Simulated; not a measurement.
# CH3Al (singlet): one geometry, many settings

What do other methods and options give for CH3Al (singlet) at this geometry, and how long do they take?

Program: an electronic-structure code, Gaussian basis. Level of theory: the settings change from run to run. These are calculated values, not measurements.

29 further runs of the same task are left out: 6 for a known fault of the program, 7 that didn't finish, 16 set aside as unsound or not needed. Runs told in other sessions of the task aren't counted.

## Step 1: The system

The geometry is a PBE0/def2-TZVP stationary point (not a proven minimum) of the parent state, kept for this charge and spin.

5 atoms, charge 0, spin multiplicity 1.

Atoms are counted from 1 here; the program's logs count them from 0.

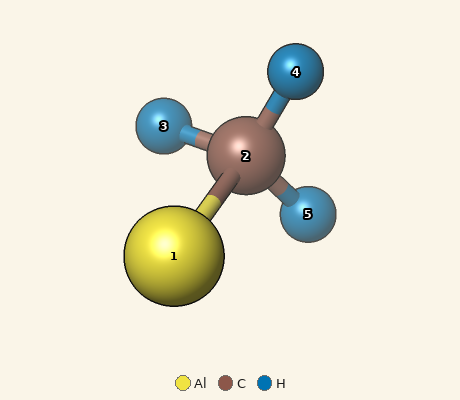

The geometry (aluminium yellow, carbon brown, hydrogen blue); atoms are numbered from 1 in the order of the file.

## Step 2: HF/cc-pVDZ

The input, in.yaml:

```yaml
crystal:
  periodic: [false, false, false]
  atoms:
    - {symbol: Al, position_ang: [0.000864, 0.000000, 0.741532]}
    - {symbol: C, position_ang: [0.005120, 0.000000, -1.259674]}
    - {symbol: H, position_ang: [-1.050665, -0.000005, -1.547975]}
    - {symbol: H, position_ang: [0.483252, 0.899581, -1.645861]}
    - {symbol: H, position_ang: [0.483261, -0.899577, -1.645861]}
basis:
  gaussian: {orbitals: cc-pVDZ}
magnetization: {spin_polarized: true, initial_magnetization: 0}
hamiltonian: {xc: hf}
scf: {lower_state_search: light}
output: {forces: true, orbitals: {seedname: orbitals}}
```

On the command line:

```
dft run in.yaml --threads 1 --pin off --events-out ev --progress --plain --max-ram 2393MiB
```

What it wrote:

```text
Functional definition: HF
  name "HF"
  cite "Fock, Z. Phys. 61, 126 (1930) doi:10.1007/BF01340294"
  parent pbe
  exchange = exact_x
  correlation = 0
442 factors; integrals over basis functions are off by at most 1.0e-3 eV
mean field evaluation 1: about -7657.9858 eV, gradient 1.8e1 eV
mean field evaluation 2: about -7658.0121 eV, gradient 1.8e1 eV
mean field evaluation 4: about -7660.0333 eV, gradient 1.4e0 eV
mean field evaluation 8: about -7660.0631 eV, gradient 1.6e-3 eV
mean field evaluation 16: about -7660.0613 eV, gradient 3.3e-1 eV
mean field evaluation 32: about -7660.0686 eV, gradient 1.2e-5 eV
mean field evaluation 64: about -7660.0631 eV, gradient 1.9e-6 eV
mean field evaluation 96: about -7652.6220 eV, gradient 1.1e1 eV
mean field evaluation 128: about -7658.9483 eV, gradient 4.6e0 eV
mean field -7660.06856490 eV, -281.5023275791 hartree, gradient 1.2e-7 eV, S^2 0.106534; 5 other end points of the search recorded, 0 dependent functions left out
the calculation of the forces begins
reference -7660.06856490 eV, -281.5023275791 hartree; 11, 11 occupied and 36, 36 virtual orbitals, 442 factors
Total energy: -7660.06856490 eV, -281.5023275791 hartree
Atom 0 at     0.000864     0.000000     0.741532 Å, force     0.052578     0.000000     0.259868 eV/Å
Atom 1 at     0.005120     0.000000    -1.259674 Å, force    -0.182220    -0.000001     0.704357 eV/Å
Atom 2 at    -1.050665    -0.000005    -1.547975 Å, force    -0.102193    -0.000001    -0.330713 eV/Å
Atom 3 at     0.483252     0.899581    -1.645861 Å, force     0.115917     0.087012    -0.316756 eV/Å
Atom 4 at     0.483261    -0.899577    -1.645861 Å, force     0.115918    -0.087011    -0.316756 eV/Å
Dipole moment:     0.009406     0.000000    -0.173429 e Å
```

It took 1.3 s on 1 thread of Arm Neoverse V1, shared host.

From the report: ⟨S²⟩ of the determinant 0.107 (pure singlet: 0.00).

## Step 3: CCSD(T) on RHF/6-31G

in.yaml: that of step 2 with these lines changed.

```diff
@@ -9,6 +9,4 @@
 basis:
-  gaussian: {orbitals: cc-pVDZ}
-magnetization: {spin_polarized: true, initial_magnetization: 0}
-hamiltonian: {xc: hf}
-scf: {lower_state_search: light}
-output: {forces: true, orbitals: {seedname: orbitals}}
+  gaussian: {orbitals: 6-31G}
+magnetization: {spin_polarized: false}
+correlation: {method: ccsd_t, electrons: outside_noble_gas}
```

Same command.

What it wrote (excerpt; [...] marks lines left out):

```text
Functional definition: HF
  name "HF"
  cite "Fock, Z. Phys. 61, 126 (1930) doi:10.1007/BF01340294"
  parent pbe
[...]
361 factors; integrals over basis functions are off by at most 2.2e-4 eV
[...]
mean field -7659.06255826 eV, -281.4653575169 hartree, gradient 1.1e-6 eV, S^2 0.000000; 0 other end points of the search recorded, 0 dependent functions left out
6 core orbitals not correlated: weight in the atoms' cores, before any rotation towards them, 1.000 or more for the frozen orbitals, at most 0.000 for the correlated occupied ones
reference -7659.06255826 eV, -281.4653575169 hartree; 5, 5 occupied and 17, 17 virtual orbitals, 361 factors
second order -3.27873517 eV of doubles, -0.00000000 eV of singles
cycle   1  -3.73845562 eV  change   -4.6e-1 eV  update   7.1e-2
[...]
cycle   9  -4.01341185 eV  change    2.5e-6 eV  update   9.8e-6
perturbative correction -0.07452268 eV, -0.0027386581 hartree
Total energy: -7663.15049279 eV, -281.6155863402 hartree
```

Run time: 0.27 s. Hardware: 1 thread of Arm Neoverse V1, shared host.

From the report: correlation -4.0879 eV; T1 0.011; largest double amplitude 0.09.

## Step 4: BCCD on RHF/6-31G

in.yaml: that of step 3 with these lines changed.

```diff
@@ -11,2 +11,3 @@
 magnetization: {spin_polarized: false}
-correlation: {method: ccsd_t, electrons: outside_noble_gas}
+correlation: {method: bccd, electrons: outside_noble_gas, diis_vectors: 2}
+output: {forces: true}
```

The command is unchanged.

What it wrote (excerpt; [...] marks lines left out):

```text
Functional definition: HF
  name "HF"
  cite "Fock, Z. Phys. 61, 126 (1930) doi:10.1007/BF01340294"
  parent pbe
[...]
361 factors; integrals over basis functions are off by at most 2.2e-4 eV
[...]
mean field -7659.06255826 eV, -281.4653575169 hartree, gradient 1.1e-6 eV, S^2 0.000000; 0 other end points of the search recorded, 0 dependent functions left out
6 core orbitals not correlated: weight in the atoms' cores, before any rotation towards them, 1.000 or more for the frozen orbitals, at most 0.000 for the correlated occupied ones
reference -7659.06255826 eV, -281.4653575169 hartree; 5, 5 occupied and 17, 17 virtual orbitals, 361 factors
second order -3.27873517 eV of doubles, -0.00000000 eV of singles
cycle   1  -3.74390882 eV  change   -4.7e-1 eV  update   7.1e-2
[...]
cycle  11  -4.00999575 eV  change   -1.6e-6 eV  update   3.7e-6
[...]
Total energy: -7663.07255401 eV, -281.6127221426 hartree
Atom 0 at     0.000864     0.000000     0.741532 Å, force     0.070629     0.000000     0.667666 eV/Å
Atom 1 at     0.005120     0.000000    -1.259674 Å, force    -0.185926    -0.000001     0.678633 eV/Å
Atom 2 at    -1.050665    -0.000005    -1.547975 Å, force    -0.396352    -0.000002    -0.459329 eV/Å
Atom 3 at     0.483252     0.899581    -1.645861 Å, force     0.255823     0.315933    -0.443485 eV/Å
Atom 4 at     0.483261    -0.899577    -1.645861 Å, force     0.255826    -0.315931    -0.443485 eV/Å
Dipole moment:     0.011478     0.000000    -0.112381 e Å
```

It took 0.51 s on 1 thread of Arm Neoverse V1, shared host.

From the report: correlation -4.0100 eV; largest double amplitude 0.09.

## Step 5: CASSCF(2,3)/cc-pVDZ

in.yaml: that of step 4 with these lines changed.

```diff
@@ -9,5 +9,4 @@
 basis:
-  gaussian: {orbitals: 6-31G}
-magnetization: {spin_polarized: false}
-correlation: {method: bccd, electrons: outside_noble_gas, diis_vectors: 2}
+  gaussian: {orbitals: cc-pVDZ}
+correlation: {active_space: {window: {electrons: 2, orbitals: 3}}}
 output: {forces: true}
```

The command is unchanged.

What it wrote (excerpt; [...] marks lines left out):

```text
Functional definition: HF
  name "HF"
  cite "Fock, Z. Phys. 61, 126 (1930) doi:10.1007/BF01340294"
  parent pbe
[...]
442 factors; integrals over basis functions are off by at most 1.0e-3 eV
[...]
mean field -7660.06305606 eV, -281.5021251330 hartree, gradient 1.4e-6 eV, S^2 0.000000; 0 other end points of the search recorded, 0 dependent functions left out
reference -7660.06305606 eV, -281.5021251330 hartree; 11, 11 occupied and 36, 36 virtual orbitals, 442 factors
state -7660.89073052 eV, -281.5325416083 hartree
[...]
Total energy: -7660.89073052 eV, -281.5325416083 hartree
Atom 0 at     0.000864     0.000000     0.741532 Å, force     0.057529     0.000000     0.250241 eV/Å
Atom 1 at     0.005120     0.000000    -1.259674 Å, force    -0.201156    -0.000001     0.748158 eV/Å
Atom 2 at    -1.050665    -0.000005    -1.547975 Å, force    -0.093671    -0.000000    -0.344820 eV/Å
Atom 3 at     0.483252     0.899581    -1.645861 Å, force     0.118649     0.081602    -0.326789 eV/Å
Atom 4 at     0.483261    -0.899577    -1.645861 Å, force     0.118650    -0.081601    -0.326789 eV/Å
Dipole moment:     0.007376     0.000000    -0.115232 e Å
```

It took 0.57 s on 1 thread of Arm Neoverse V1, shared host.

From the report: 9 determinants; active occupations 1.87, 0.06, 0.06.

## Step 6: MP2 on UHF/cc-pVDZ

in.yaml: that of step 5 with these lines changed.

```diff
@@ -10,3 +10,4 @@
   gaussian: {orbitals: cc-pVDZ}
-correlation: {active_space: {window: {electrons: 2, orbitals: 3}}}
-output: {forces: true}
+magnetization: {spin_polarized: true, initial_magnetization: 0}
+correlation: {method: mp2, electrons: valence}
+accuracy: high
```

Same command.

What it wrote (excerpt; [...] marks lines left out):

```text
Functional definition: HF
  name "HF"
  cite "Fock, Z. Phys. 61, 126 (1930) doi:10.1007/BF01340294"
  parent pbe
[...]
1063 factors; integrals over basis functions are off by at most 3.7e-9 eV
[...]
mean field -7660.06859760 eV, -281.5023287807 hartree, gradient 4.9e-8 eV, S^2 0.106544; 7 other end points of the search recorded, 0 dependent functions left out
6 core orbitals not correlated: weight in the atoms' cores, before any rotation towards them, 1.000 or more for the frozen orbitals, at most 0.000 for the correlated occupied ones
reference -7660.06859760 eV, -281.5023287807 hartree; 5, 5 occupied and 36, 36 virtual orbitals, 1063 factors
second order -5.29006598 eV of doubles, -0.00000000 eV of singles
Total energy: -7665.35866358 eV, -281.6967351199 hartree
```

Wall time 2.1 s (1 thread of Arm Neoverse V1, shared host).

From the report: ⟨S²⟩ of the determinant 0.107 (pure singlet: 0.00).

## Step 7: CCSD(T)/aug-cc-pVDZ

in.yaml: that of step 6 with these lines changed.

```diff
@@ -9,5 +9,6 @@
 basis:
-  gaussian: {orbitals: cc-pVDZ}
-magnetization: {spin_polarized: true, initial_magnetization: 0}
-correlation: {method: mp2, electrons: valence}
+  gaussian: {orbitals: aug-cc-pVDZ}
+magnetization: {spin_polarized: false}
+hamiltonian: {xc: {name: B3LYP}, pseudopotentials: {relativity: none}}
+correlation: {method: ccsd_t, electrons: outside_noble_gas}
 accuracy: high
```

Same command.

What it wrote (excerpt; [...] marks lines left out):

```text
Functional definition: B3LYP
  name "B3LYP"
  cite "Stephens, Devlin, Chabalowski & Frisch, J. Phys. Chem. 98, 11623 (1994) doi:10.1021/j100096a001"
  cite "Becke, Phys. Rev. A 38, 3098 (1988) doi:10.1103/PhysRevA.38.3098"
  cite "Lee, Yang & Parr, Phys. Rev. B 37, 785 (1988) doi:10.1103/PhysRevB.37.785"
  cite "Vosko, Wilk & Nusair, Can. J. Phys. 58, 1200 (1980) doi:10.1139/p80-159"
[...]
1478 factors; integrals over basis functions are off by at most 3.3e-9 eV
[...]
mean field -7682.63483542 eV, -282.3316227246 hartree, gradient 2.4e-8 eV, S^2 0.000000; 0 other end points of the search recorded, 0 dependent functions left out
6 core orbitals not correlated: weight in the atoms' cores, before any rotation towards them, 1.000 or more for the frozen orbitals, at most 0.000 for the correlated occupied ones
reference -7659.86584030 eV, -281.4948775875 hartree; 5, 5 occupied and 66, 66 virtual orbitals, 1478 factors
second order -5.76920737 eV of doubles, -0.16117086 eV of singles
cycle   1  -6.38087870 eV  change   -4.6e-1 eV  update   7.1e-2
[...]
cycle  24  -6.65516037 eV  change   4.5e-10 eV  update  8.6e-10
perturbative correction -0.21046337 eV, -0.0077343862 hartree
Total energy: -7666.73146404 eV, -281.7471846062 hartree
```

It took 10 s on 1 thread of Arm Neoverse V1, shared host; peak memory 0.32 GiB.

From the report: correlation -6.8656 eV; T1 0.012; largest double amplitude 0.04. The orbitals are Kohn-Sham ones, so correlation energy and T1 don't compare with those on Hartree-Fock orbitals.

## Step 8: All runs side by side

```tsv
level	correlated	functions	energy (eV)	time
HF/cc-pVDZ		47	-7660.0686	1.3 s
CCSD(T) on RHF/6-31G	outside noble gas	28	-7663.1505	0.27 s
BCCD on RHF/6-31G	outside noble gas	28	-7663.0726	0.51 s
CASSCF(2,3)/cc-pVDZ		47	-7660.8907	0.57 s
MP2 on UHF/cc-pVDZ	valence	47	-7665.3587	2.1 s
CCSD(T)/aug-cc-pVDZ (on B3LYP orbitals)	outside noble gas	77	-7666.7315	10 s
```

## Step 9: Summary of results

```
quantity                                          value
    runs                                              6
quickest                   CCSD(T) on RHF/6-31G, 0.27 s
 slowest  CCSD(T)/aug-cc-pVDZ (on B3LYP orbitals), 10 s
```

In words: Total energies in different bases, with other cores or another treatment of relativity can't be set against each other. CCSD(T)/aug-cc-pVDZ (on B3LYP orbitals) took 37 times as long as CCSD(T) on RHF/6-31G; the jobs differ in more than the method.
